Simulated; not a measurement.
# CSO: biaxial against axial strain

Aim: for CSO, strain the cell in the xy plane and along z independently.

Method: DFT PBE+D3(BJ), scalar-relativistic, plane waves, PAW.

### Step 1. The starting structure

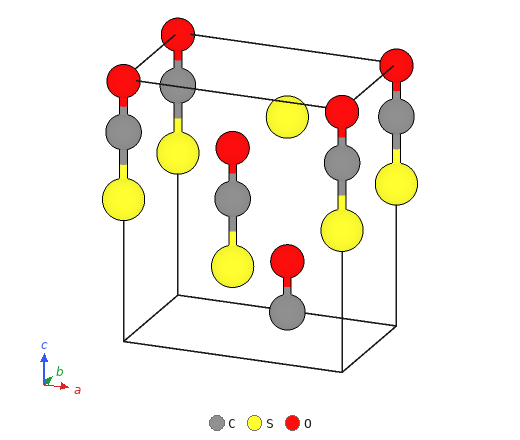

Start, viewed slightly off an axis; carbon grey, sulfur yellow, oxygen red. The cell drawn here is the conventional one.

Coordinates:

```cif
data_structure
_symmetry_space_group_name_H-M 'R3m:H'
_symmetry_Int_Tables_number 160
_cell_length_a 6.5880
_cell_length_b 6.5880
_cell_length_c 6.0706
_cell_angle_alpha 90.000
_cell_angle_beta 90.000
_cell_angle_gamma 120.000
_cell_volume 228.17
loop_
_atom_site_label
_atom_site_type_symbol
_atom_site_symmetry_multiplicity
_atom_site_Wyckoff_symbol
_atom_site_fract_x
_atom_site_fract_y
_atom_site_fract_z
_atom_site_occupancy
C1 C 3 a 0.00000 0.00000 0.79770 1
S1 S 3 a 0.00000 0.00000 0.54100 1
O1 O 3 a 0.00000 0.00000 0.99149 1
```

It goes back to an entry of the Materials Project, which need not be the stable form.

No relaxation comes first: the listed cell is the starting point.

### Step 2. The reference cell

Reference values: F = -1719.8249 eV; pressure -0.63 GPa; largest force 0.964 eV/Å; gap on the mesh 4.92 eV. It was computed beforehand with the settings of the runs below.

### Step 3. Next: biaxial against axial strain

The cell is strained by p along both x and y and by q along z, with fractional coordinates fixed.

### Step 4. Point p = -0.080, q = -0.080

input.yaml reads:

```yaml
crystal:
  lattice:
    - [3.0304699036, 1.7496426146, 1.8616380119]
    - [-3.0304699036, 1.7496426146, 1.8616380119]
    - [0.0, -3.4992852292, 1.861638012]
  atoms:
    - { symbol: C, position: [0.797703, 0.797703, 0.797703] }
    - { symbol: S, position: [0.541004, 0.541004, 0.541004] }
    - { symbol: O, position: [0.991493, 0.991493, 0.991493] }
basis:
  ecutwfc: 420
kpoints:
  mp_grid: { grid: [6, 6, 6] }
hamiltonian:
  xc: pbe
  dispersion: d3bj
scf:
  occupations: { method: gaussian, width: 0.05 }
output:
  forces: true
  stress: true
  eigenvalues: true
```

The run is started by

```bash
$ dft run input.yaml --threads 1 --pin off --max-ram 1228MiB --backend cpu --events-out ev --progress --plain --runs-dir out
```

Log, shortened:

```text
Warning: RAYON_NUM_THREADS=1 ignored (pool sized by the plan → 1); use --threads N
[...]
Pseudopotentials: kind: paw
Pseudopotential: C, paw, valence charge 4, recommended cutoff 420 eV (normal), C.paw
Pseudopotential: S, paw, valence charge 6, recommended cutoff 420 eV (normal), S.paw
Pseudopotential: O, paw, valence charge 6, recommended cutoff 420 eV (normal), O.paw
Functional definition: PBE
[...]
Crystal: 3 atoms, lattice volume = 59.225 Å³
Basis set: ecut = 420 eV, 1183 PW (Γ), exchange–correlation on 54×54×54 points (8 copies of the dense FFT grid, shifted against one another)
Bands: 12, of which v1, the nominal top of the filled ones, is band 8 counted from 1 (7 counted from 0)
Symmetry: 6 space group operations
[...]
SCF converged after 7 iterations
Free energy (F): -1718.813973 eV
[...]
E sigma→0 (E₀):  -1718.813973 eV
Fermi energy:    2.557932 eV
[...]
--- Forces (eV/Å), atoms counted from 1 ---
  atom   1  C     -0.00000000    -0.00000000    -2.39192690
  atom   2  S     -0.00000000    -0.00000000    -9.55427046
  atom   3  O      0.00000000     0.00000000    11.94637621
[...]
--- Stress (GPa, compression-positive) ---
        0.176836       0.000000       0.000000
       -0.000000       0.176836       0.000000
        0.000000       0.000000      73.011867
  P = ⅓ Tr σ = 24.4552 GPa (244.552 kbar)
--- Band table (eV; the first three rows and the last of 32) ---
  k-point 0: bands = ["-22.6036", "-14.4449", "-6.6388", "-5.1758", "-5.1758", "-4.0644", "-0.3910", "-0.3910", "5.4511", "5.4511", "6.2205", "9.8735"]
[...]
```

Run time: 1 s. Hardware: 1 thread of an x86-64 CPU, shared host; peak memory 0.37 GiB.

### Step 5. At p = -0.080, q = 0.000

Changes to input.yaml since step 4:

```diff
@@ -2,5 +2,5 @@
   lattice:
-    - [3.0304699036, 1.7496426146, 1.8616380119]
-    - [-3.0304699036, 1.7496426146, 1.8616380119]
-    - [0.0, -3.4992852292, 1.861638012]
+    - [3.0304699036, 1.7496426146, 2.0235195782]
+    - [-3.0304699036, 1.7496426146, 2.0235195782]
+    - [0.0, -3.4992852292, 2.0235195782]
   atoms:
```

The run is started by

```bash
$ dft run input.yaml --threads 1 --pin off --max-ram 1228MiB --backend cpu --events-out ev --progress --plain --runs-dir out
```

Log, shortened:

```text
[...]
SCF converged after 7 iterations
Free energy (F): -1719.838252 eV
[...]
E sigma→0 (E₀):  -1719.838252 eV
Fermi energy:    1.721177 eV
[...]
--- Forces (eV/Å), atoms counted from 1 ---
  atom   1  C      0.00000000     0.00000000     0.92700305
  atom   2  S     -0.00000000    -0.00000000    -0.27368831
  atom   3  O     -0.00000000    -0.00000000    -0.65302461
[...]
--- Stress (GPa, compression-positive) ---
        0.278897      -0.000000      -0.000000
       -0.000000       0.278897      -0.000000
       -0.000000      -0.000000      -1.327595
  P = ⅓ Tr σ = -0.2566 GPa (-2.566 kbar)
--- Band table (eV; the first three rows and the last of 32) ---
  k-point 0: bands = ["-21.8319", "-14.1555", "-7.1928", "-4.7461", "-4.7350", "-4.7350", "-0.8941", "-0.8941", "4.1137", "4.1137", "5.1769", "8.2535"]
[...]
```

Wall time 1.1 s (1 thread of an x86-64 CPU, shared host); peak memory 0.38 GiB.

### Step 6. p = -0.080, q = 0.080

Changes to input.yaml since step 5:

```diff
@@ -2,5 +2,5 @@
   lattice:
-    - [3.0304699036, 1.7496426146, 2.0235195782]
-    - [-3.0304699036, 1.7496426146, 2.0235195782]
-    - [0.0, -3.4992852292, 2.0235195782]
+    - [3.0304699036, 1.7496426146, 2.1854011444]
+    - [-3.0304699036, 1.7496426146, 2.1854011444]
+    - [0.0, -3.4992852292, 2.1854011445]
   atoms:
```

The run is started by

```bash
$ dft run input.yaml --threads 1 --pin off --max-ram 1228MiB --backend cpu --events-out ev --progress --plain --runs-dir out
```

Log, shortened:

```text
Warning: RAYON_NUM_THREADS=1 ignored (pool sized by the plan → 1); use --threads N
[...]
Pseudopotentials: kind: paw
Pseudopotential: C, paw, valence charge 4, recommended cutoff 420 eV (normal), C.paw
Pseudopotential: S, paw, valence charge 6, recommended cutoff 420 eV (normal), S.paw
Pseudopotential: O, paw, valence charge 6, recommended cutoff 420 eV (normal), O.paw
Functional definition: PBE
[...]
Crystal: 3 atoms, lattice volume = 69.525 Å³
[...]
  atom   2  S     -0.00000000     0.00000000     4.34469190
  atom   3  O     -0.00000000    -0.00000000    -7.25127513
[...]
--- Stress (GPa, compression-positive) ---
        0.311631       0.000000      -0.000000
        0.000000       0.311631      -0.000000
        0.000000      -0.000000     -38.912423
  P = ⅓ Tr σ = -12.7631 GPa (-127.631 kbar)
--- Band table (eV; the first three rows and the last of 32) ---
  k-point 0: bands = ["-21.0990", "-13.8767", "-7.7592", "-5.2135", "-4.4111", "-4.4111", "-1.2904", "-1.2904", "2.8962", "2.8962", "3.8341", "7.0889"]
[...]
```

Run time: 1.2 s. Hardware: 1 thread of an x86-64 CPU, shared host; peak memory 0.38 GiB.

### Step 7. At p = 0.000, q = -0.080

Changes to input.yaml since step 6:

```diff
@@ -2,5 +2,5 @@
   lattice:
-    - [3.0304699036, 1.7496426146, 2.1854011444]
-    - [-3.0304699036, 1.7496426146, 2.1854011444]
-    - [0.0, -3.4992852292, 2.1854011445]
+    - [3.2939890256, 1.9017854507, 1.8616380119]
+    - [-3.2939890256, 1.9017854507, 1.8616380119]
+    - [0.0, -3.8035709013, 1.861638012]
   atoms:
```

The run is started by

```bash
$ dft run input.yaml --threads 1 --pin off --max-ram 1228MiB --backend cpu --events-out ev --progress --plain --runs-dir out
```

Log, shortened:

```text
Warning: RAYON_NUM_THREADS=1 ignored (pool sized by the plan → 1); use --threads N
[...]
Pseudopotentials: kind: paw
Pseudopotential: C, paw, valence charge 4, recommended cutoff 420 eV (normal), C.paw
Pseudopotential: S, paw, valence charge 6, recommended cutoff 420 eV (normal), S.paw
Pseudopotential: O, paw, valence charge 6, recommended cutoff 420 eV (normal), O.paw
Functional definition: PBE
[...]
Crystal: 3 atoms, lattice volume = 69.973 Å³
[...]
  atom   2  S     -0.00000000    -0.00000000    -9.62431588
  atom   3  O      0.00000000     0.00000000    11.97688896
[...]
--- Stress (GPa, compression-positive) ---
       -0.590987      -0.000000       0.000000
       -0.000000      -0.590987       0.000000
        0.000000       0.000000      62.027347
  P = ⅓ Tr σ = 20.2818 GPa (202.818 kbar)
--- Band table (eV; the first three rows and the last of 32) ---
  k-point 0: bands = ["-23.6620", "-15.4762", "-7.6710", "-6.3567", "-6.3567", "-5.1743", "-1.4372", "-1.4372", "4.4702", "4.4702", "4.6983", "8.4665"]
[...]
```

Wall time 1.2 s (1 thread of an x86-64 CPU, shared host); peak memory 0.38 GiB.

### Step 8. p = 0.000, q = 0.080

Changes to input.yaml since step 7:

```diff
@@ -2,5 +2,5 @@
   lattice:
-    - [3.2939890256, 1.9017854507, 1.8616380119]
-    - [-3.2939890256, 1.9017854507, 1.8616380119]
-    - [0.0, -3.8035709013, 1.861638012]
+    - [3.2939890256, 1.9017854507, 2.1854011444]
+    - [-3.2939890256, 1.9017854507, 2.1854011444]
+    - [0.0, -3.8035709013, 2.1854011445]
   atoms:
```

The run is started by

```bash
$ dft run input.yaml --threads 1 --pin off --max-ram 1228MiB --backend cpu --events-out ev --progress --plain --runs-dir out
```

Log, shortened:

```text
[...]
SCF converged after 7 iterations
Free energy (F): -1719.109176 eV
[...]
E sigma→0 (E₀):  -1719.109176 eV
Fermi energy:    -0.033458 eV
[...]
--- Forces (eV/Å), atoms counted from 1 ---
  atom   1  C     -0.00000000     0.00000000     2.93406960
  atom   2  S     -0.00000000     0.00000000     4.31196692
  atom   3  O      0.00000000    -0.00000000    -7.24599902
[...]
--- Stress (GPa, compression-positive) ---
       -0.369435      -0.000000       0.000000
       -0.000000      -0.369435      -0.000000
        0.000000      -0.000000     -32.864425
  P = ⅓ Tr σ = -11.2011 GPa (-112.011 kbar)
--- Band table (eV; the first three rows and the last of 32) ---
  k-point 0: bands = ["-22.0438", "-14.7919", "-8.7291", "-6.2220", "-5.4637", "-5.4637", "-2.2423", "-2.2423", "2.0479", "2.0479", "2.7940", "5.6101"]
[...]
```

Wall time 1.1 s (1 thread of an x86-64 CPU, shared host); peak memory 0.39 GiB.

### Step 9. Point p = 0.080, q = -0.080

Changes to input.yaml since step 8:

```diff
@@ -2,5 +2,5 @@
   lattice:
-    - [3.2939890256, 1.9017854507, 2.1854011444]
-    - [-3.2939890256, 1.9017854507, 2.1854011444]
-    - [0.0, -3.8035709013, 2.1854011445]
+    - [3.5575081477, 2.0539282867, 1.8616380119]
+    - [-3.5575081477, 2.0539282867, 1.8616380119]
+    - [0.0, -4.1078565734, 1.861638012]
   atoms:
```

The run is started by

```bash
$ dft run input.yaml --threads 1 --pin off --max-ram 1228MiB --backend cpu --events-out ev --progress --plain --runs-dir out
```

Log, shortened:

```text
[...]
SCF converged after 7 iterations
Free energy (F): -1718.745950 eV
[...]
E sigma→0 (E₀):  -1718.745950 eV
Fermi energy:    0.563173 eV
[...]
--- Forces (eV/Å), atoms counted from 1 ---
  atom   1  C      0.00000000    -0.00000000    -2.35629271
  atom   2  S      0.00000000    -0.00000000    -9.64645565
  atom   3  O     -0.00000000     0.00000000    12.00288007
[...]
--- Stress (GPa, compression-positive) ---
       -0.656885       0.000000       0.000000
       -0.000000      -0.656885       0.000000
       -0.000000       0.000000      53.324134
  P = ⅓ Tr σ = 17.3368 GPa (173.368 kbar)
--- Band table (eV; the first three rows and the last of 32) ---
  k-point 0: bands = ["-24.4962", "-16.2923", "-8.4854", "-7.2686", "-7.2686", "-6.0305", "-2.2668", "-2.2668", "3.5774", "3.6838", "3.6838", "7.3918"]
[...]
```

Run time: 1.2 s. Hardware: 1 thread of an x86-64 CPU, shared host; peak memory 0.4 GiB.

### Step 10. Point p = 0.080, q = 0.000

Changes to input.yaml since step 9:

```diff
@@ -2,5 +2,5 @@
   lattice:
-    - [3.5575081477, 2.0539282867, 1.8616380119]
-    - [-3.5575081477, 2.0539282867, 1.8616380119]
-    - [0.0, -4.1078565734, 1.861638012]
+    - [3.5575081477, 2.0539282867, 2.0235195782]
+    - [-3.5575081477, 2.0539282867, 2.0235195782]
+    - [0.0, -4.1078565734, 2.0235195782]
   atoms:
```

The run is started by

```bash
$ dft run input.yaml --threads 1 --pin off --max-ram 1228MiB --backend cpu --events-out ev --progress --plain --runs-dir out
```

Log, shortened:

```text
Warning: RAYON_NUM_THREADS=1 ignored (pool sized by the plan → 1); use --threads N
[...]
Pseudopotentials: kind: paw
Pseudopotential: C, paw, valence charge 4, recommended cutoff 420 eV (normal), C.paw
Pseudopotential: S, paw, valence charge 6, recommended cutoff 420 eV (normal), S.paw
Pseudopotential: O, paw, valence charge 6, recommended cutoff 420 eV (normal), O.paw
Functional definition: PBE
[...]
Crystal: 3 atoms, lattice volume = 88.714 Å³
[...]
  atom   2  S     -0.00000000    -0.00000000    -0.34945806
  atom   3  O     -0.00000000    -0.00000000    -0.61620931
[...]
--- Stress (GPa, compression-positive) ---
       -0.544710      -0.000000      -0.000000
       -0.000000      -0.544710      -0.000000
       -0.000000      -0.000000      -0.719980
  P = ⅓ Tr σ = -0.6031 GPa (-6.031 kbar)
--- Band table (eV; the first three rows and the last of 32) ---
  k-point 0: bands = ["-23.6172", "-15.8968", "-8.9700", "-6.7162", "-6.7162", "-6.6224", "-2.6725", "-2.6725", "2.4745", "2.4745", "2.9466", "5.7293"]
[...]
```

Run time: 1.3 s. Hardware: 1 thread of an x86-64 CPU, shared host; peak memory 0.4 GiB.

### Step 11. Point p = 0.080, q = 0.080

Changes to input.yaml since step 10:

```diff
@@ -2,5 +2,5 @@
   lattice:
-    - [3.5575081477, 2.0539282867, 2.0235195782]
-    - [-3.5575081477, 2.0539282867, 2.0235195782]
-    - [0.0, -4.1078565734, 2.0235195782]
+    - [3.5575081477, 2.0539282867, 2.1854011444]
+    - [-3.5575081477, 2.0539282867, 2.1854011444]
+    - [0.0, -4.1078565734, 2.1854011445]
   atoms:
```

The run is started by

```bash
$ dft run input.yaml --threads 1 --pin off --max-ram 1228MiB --backend cpu --events-out ev --progress --plain --runs-dir out
```

Log, shortened:

```text
[...]
SCF converged after 7 iterations
Free energy (F): -1719.071593 eV
[...]
E sigma→0 (E₀):  -1719.071593 eV
Fermi energy:    -0.770455 eV
[...]
--- Forces (eV/Å), atoms counted from 1 ---
  atom   1  C      0.00000000     0.00000000     2.93621757
  atom   2  S     -0.00000000     0.00000000     4.30080158
  atom   3  O      0.00000000    -0.00000000    -7.23702950
[...]
--- Stress (GPa, compression-positive) ---
       -0.465292      -0.000000      -0.000000
       -0.000000      -0.465292      -0.000000
       -0.000000      -0.000000     -28.107813
  P = ⅓ Tr σ = -9.6795 GPa (-96.795 kbar)
--- Band table (eV; the first three rows and the last of 32) ---
  k-point 0: bands = ["-22.7885", "-15.5185", "-9.4829", "-6.9988", "-6.2840", "-6.2840", "-2.9883", "-2.9883", "1.3668", "1.3668", "2.0119", "4.4935"]
[...]
```

It took 1.3 s on 1 thread of an x86-64 CPU, shared host; peak memory 0.41 GiB.

### Step 12. At p = -0.080, q = -0.040

Changes to input.yaml since step 11:

```diff
@@ -2,5 +2,5 @@
   lattice:
-    - [3.5575081477, 2.0539282867, 2.1854011444]
-    - [-3.5575081477, 2.0539282867, 2.1854011444]
-    - [0.0, -4.1078565734, 2.1854011445]
+    - [3.0304699036, 1.7496426146, 1.9425787951]
+    - [-3.0304699036, 1.7496426146, 1.9425787951]
+    - [0.0, -3.4992852292, 1.9425787951]
   atoms:
```

The run is started by

```bash
$ dft run input.yaml --threads 1 --pin off --max-ram 1228MiB --backend cpu --events-out ev --progress --plain --runs-dir out
```

Log, shortened:

```text
[...]
SCF converged after 7 iterations
Free energy (F): -1719.622533 eV
[...]
E sigma→0 (E₀):  -1719.622533 eV
Fermi energy:    2.146813 eV
[...]
--- Forces (eV/Å), atoms counted from 1 ---
  atom   1  C      0.00000000     0.00000000    -0.51798072
  atom   2  S      0.00000000     0.00000000    -4.16447380
  atom   3  O      0.00000000    -0.00000000     4.68263940
[...]
--- Stress (GPa, compression-positive) ---
        0.236248      -0.000000      -0.000000
       -0.000000       0.236248      -0.000000
       -0.000000      -0.000000      29.887388
  P = ⅓ Tr σ = 10.1200 GPa (101.200 kbar)
--- Band table (eV; the first three rows and the last of 32) ---
  k-point 0: bands = ["-22.2170", "-14.3042", "-6.9126", "-4.9383", "-4.9383", "-4.4355", "-0.6585", "-0.6585", "4.7699", "4.7699", "5.7377", "9.0044"]
[...]
```

Run time: 1 s. Hardware: 1 thread of an x86-64 CPU, shared host; peak memory 0.37 GiB.

### Step 13. Point p = -0.080, q = 0.040

Changes to input.yaml since step 12:

```diff
@@ -2,5 +2,5 @@
   lattice:
-    - [3.0304699036, 1.7496426146, 1.9425787951]
-    - [-3.0304699036, 1.7496426146, 1.9425787951]
-    - [0.0, -3.4992852292, 1.9425787951]
+    - [3.0304699036, 1.7496426146, 2.1044603613]
+    - [-3.0304699036, 1.7496426146, 2.1044603613]
+    - [0.0, -3.4992852292, 2.1044603614]
   atoms:
```

The run is started by

```bash
$ dft run input.yaml --threads 1 --pin off --max-ram 1228MiB --backend cpu --events-out ev --progress --plain --runs-dir out
```

Log, shortened:

```text
[...]
SCF converged after 8 iterations
Free energy (F): -1719.627916 eV
[...]
E sigma→0 (E₀):  -1719.627916 eV
Fermi energy:    1.266462 eV
[...]
--- Forces (eV/Å), atoms counted from 1 ---
  atom   1  C     -0.00000000     0.00000000     2.04748825
  atom   2  S     -0.00000000     0.00000000     2.47132233
  atom   3  O      0.00000000    -0.00000000    -4.51867612
[...]
--- Stress (GPa, compression-positive) ---
        0.304392       0.000000       0.000000
        0.000000       0.304392      -0.000000
       -0.000000      -0.000000     -23.540518
  P = ⅓ Tr σ = -7.6439 GPa (-76.439 kbar)
--- Band table (eV; the first three rows and the last of 32) ---
  k-point 0: bands = ["-21.4568", "-14.0103", "-7.4759", "-5.0035", "-4.5604", "-4.5604", "-1.1032", "-1.1032", "3.4879", "3.4879", "4.5365", "7.6195"]
[...]
```

It took 1.2 s on 1 thread of an x86-64 CPU, shared host; peak memory 0.38 GiB.

### Step 14. At p = -0.040, q = -0.080

Changes to input.yaml since step 13:

```diff
@@ -2,5 +2,5 @@
   lattice:
-    - [3.0304699036, 1.7496426146, 2.1044603613]
-    - [-3.0304699036, 1.7496426146, 2.1044603613]
-    - [0.0, -3.4992852292, 2.1044603614]
+    - [3.1622294646, 1.8257140326, 1.8616380119]
+    - [-3.1622294646, 1.8257140326, 1.8616380119]
+    - [0.0, -3.6514280652, 1.861638012]
   atoms:
```

The run is started by

```bash
$ dft run input.yaml --threads 1 --pin off --max-ram 1228MiB --backend cpu --events-out ev --progress --plain --runs-dir out
```

Log, shortened:

```text
[...]
SCF converged after 8 iterations
Free energy (F): -1718.810004 eV
[...]
E sigma→0 (E₀):  -1718.810004 eV
Fermi energy:    1.960920 eV
[...]
--- Forces (eV/Å), atoms counted from 1 ---
  atom   1  C      0.00000000    -0.00000000    -2.36340799
  atom   2  S      0.00000000    -0.00000000    -9.59782999
  atom   3  O      0.00000000     0.00000000    11.96147794
[...]
--- Stress (GPa, compression-positive) ---
       -0.352487       0.000000      -0.000000
       -0.000000      -0.352487       0.000000
        0.000000       0.000000      67.185245
  P = ⅓ Tr σ = 22.1601 GPa (221.601 kbar)
--- Band table (eV; the first three rows and the last of 32) ---
  k-point 0: bands = ["-23.1655", "-14.9920", "-7.1869", "-5.8059", "-5.8059", "-4.6572", "-0.9460", "-0.9460", "4.9317", "4.9317", "5.3987", "9.1200"]
[...]
```

Run time: 1.1 s. Hardware: 1 thread of an x86-64 CPU, shared host; peak memory 0.38 GiB.

### Step 15. Point p = -0.040, q = 0.000

Changes to input.yaml since step 14:

```diff
@@ -2,5 +2,5 @@
   lattice:
-    - [3.1622294646, 1.8257140326, 1.8616380119]
-    - [-3.1622294646, 1.8257140326, 1.8616380119]
-    - [0.0, -3.6514280652, 1.861638012]
+    - [3.1622294646, 1.8257140326, 2.0235195782]
+    - [-3.1622294646, 1.8257140326, 2.0235195782]
+    - [0.0, -3.6514280652, 2.0235195782]
   atoms:
```

The run is started by

```bash
$ dft run input.yaml --threads 1 --pin off --max-ram 1228MiB --backend cpu --events-out ev --progress --plain --runs-dir out
```

Log, shortened:

```text
[...]
SCF converged after 8 iterations
Free energy (F): -1719.838154 eV
[...]
E sigma→0 (E₀):  -1719.838154 eV
Fermi energy:    1.191445 eV
[...]
--- Forces (eV/Å), atoms counted from 1 ---
  atom   1  C     -0.00000000     0.00000000     0.95327023
  atom   2  S      0.00000000    -0.00000000    -0.30911388
  atom   3  O      0.00000000    -0.00000000    -0.64402559
[...]
--- Stress (GPa, compression-positive) ---
       -0.220882       0.000000       0.000000
        0.000000      -0.220882      -0.000000
        0.000000      -0.000000      -1.132143
  P = ⅓ Tr σ = -0.5246 GPa (-5.246 kbar)
--- Band table (eV; the first three rows and the last of 32) ---
  k-point 0: bands = ["-22.3617", "-14.6706", "-7.7227", "-5.3293", "-5.3293", "-5.3123", "-1.4222", "-1.4222", "3.6322", "3.6322", "4.4912", "7.4787"]
[...]
```

Run time: 1.2 s. Hardware: 1 thread of an x86-64 CPU, shared host; peak memory 0.38 GiB.

### Step 16. Point p = -0.040, q = 0.080

Changes to input.yaml since step 15:

```diff
@@ -2,5 +2,5 @@
   lattice:
-    - [3.1622294646, 1.8257140326, 2.0235195782]
-    - [-3.1622294646, 1.8257140326, 2.0235195782]
-    - [0.0, -3.6514280652, 2.0235195782]
+    - [3.1622294646, 1.8257140326, 2.1854011444]
+    - [-3.1622294646, 1.8257140326, 2.1854011444]
+    - [0.0, -3.6514280652, 2.1854011445]
   atoms:
```

The run is started by

```bash
$ dft run input.yaml --threads 1 --pin off --max-ram 1228MiB --backend cpu --events-out ev --progress --plain --runs-dir out
```

Log, shortened:

```text
[...]
SCF converged after 7 iterations
Free energy (F): -1719.120261 eV
[...]
E sigma→0 (E₀):  -1719.120261 eV
Fermi energy:    0.382969 eV
[...]
--- Forces (eV/Å), atoms counted from 1 ---
  atom   1  C      0.00000000     0.00000000     2.92510387
  atom   2  S      0.00000000     0.00000000     4.32476088
  atom   3  O      0.00000000    -0.00000000    -7.24975849
[...]
--- Stress (GPa, compression-positive) ---
       -0.148348      -0.000000       0.000000
       -0.000000      -0.148348      -0.000000
       -0.000000      -0.000000     -35.703488
  P = ⅓ Tr σ = -12.0001 GPa (-120.001 kbar)
--- Band table (eV; the first three rows and the last of 32) ---
  k-point 0: bands = ["-21.6005", "-14.3617", "-8.2763", "-5.7524", "-4.9710", "-4.9710", "-1.7972", "-1.7972", "2.4474", "2.4474", "3.2755", "6.2954"]
[...]
```

Wall time 1.1 s (1 thread of an x86-64 CPU, shared host); peak memory 0.39 GiB.

(Part 1 of 2 ends here.)
